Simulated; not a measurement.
Related calculations, starting from CsPbBr3 (Pm-3m).

```xyz
5
Lattice="5.8700 0.0000 0.0000 0.0000 5.8700 0.0000 0.0000 0.0000 5.8700" Properties=species:S:1:pos:R:3 pbc="T T T"
Cs    0.0000    0.0000    0.0000
Pb    2.9350    2.9350    2.9350
Br    0.0000    2.9350    2.9350
Br    2.9350    0.0000    2.9350
Br    2.9350    2.9350    0.0000
```

The cell and positions come from the Crystallography Open Database and are kept as given unless a step says otherwise. Spin-orbit coupling is left out unless a run names it.

Gaps on one mesh (2×2×2 mesh, 843 empty bands, screening to 150 eV, PAW set soft_1 files) as the start is changed. Program: an electronic-structure code.

| run | exact-exchange fraction | start gap (eV) | G0W0 gap (eV) |
| --- | --- | --- | --- |
| PBE | 0 | 1.471 | 2.499 |
| PBE with 10 % screened exact exchange | 0.1 | 1.757 | 2.693 |
| PBE with 50 % screened exact exchange | 0.5 | 2.977 | 3.411 |
| PBE with 60 % screened exact exchange | 0.6 | 3.297 | 3.577 |
| PBE with 90 % screened exact exchange | 0.9 | 4.277 | 4.035 |

Q: Fit the last column against the exact-exchange fraction by a straight line and predict the withheld run, PBE with 20 % screened exact exchange (exact-exchange fraction = 0.2). How good is the prediction?

Least squares: the means are x = 0.42 and y = 3.243 eV; Σ(x − x̄)(y − ȳ) = 0.942 and Σ(x − x̄)² = 0.548, so the slope is 1.719.

G0W0: 2.521 +1.7189 x eV, with an r.m.s. residual of 0.025 eV. It predicts 2.865 eV; the run gave 2.880 eV, a miss of +0.015 eV, 1 % of the range of the series. The prediction is good.

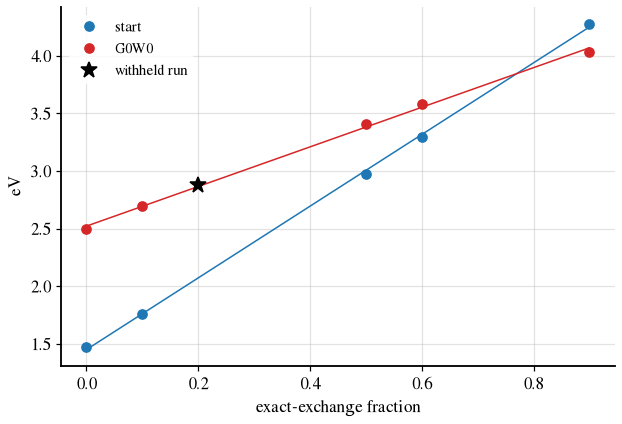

The fit and the withheld run.

The start's gap rises by 3.11 eV per unit and the G0W0 gap by 1.72 eV, 55 % of it: G0W0 removes part of the dependence on its start, not all.

Limits: not at the basis limit; no spin-orbit coupling; coarse k mesh.

Wall times in the study that this comes from, which may hold more runs than are used here (G0W0, CsPbBr3, 5 atoms, k-mesh 2×2×2, cutoff 420 eV, 843 empty bands, screening cutoff 150 eV, contour deformation), all on 1 × NVIDIA H100 80GB HBM3 (shared by up to 6 runs) with 3 threads of AMD EPYC 7R13 (Zen 3), shared host:

| level | runs | wall time |
| --- | --- | --- |
| PBE | 1 | 12 s |
| PBE-type hybrid | 5 | 36 to 48 s each |

[Paths, hosts, dates, memory and timing lines, banners, echoed tables and standing remarks are left out of the program output.]

[Logs are printed without paths, hosts, clocks, repeated set-up lines and the standing remarks that a program may print on its own settings, such as how far it seeks lower states.]

[Runs of the session that timed out or met a known fault of the program may be left out.]

[Cells called generated may have been cut or substituted from an entry of the Crystallography Open Database or the Materials Project.]

[Hosts, paths, dates, database ids (printed as entryN), source tags and the programs' standing remarks are cut or masked in the printed files.]
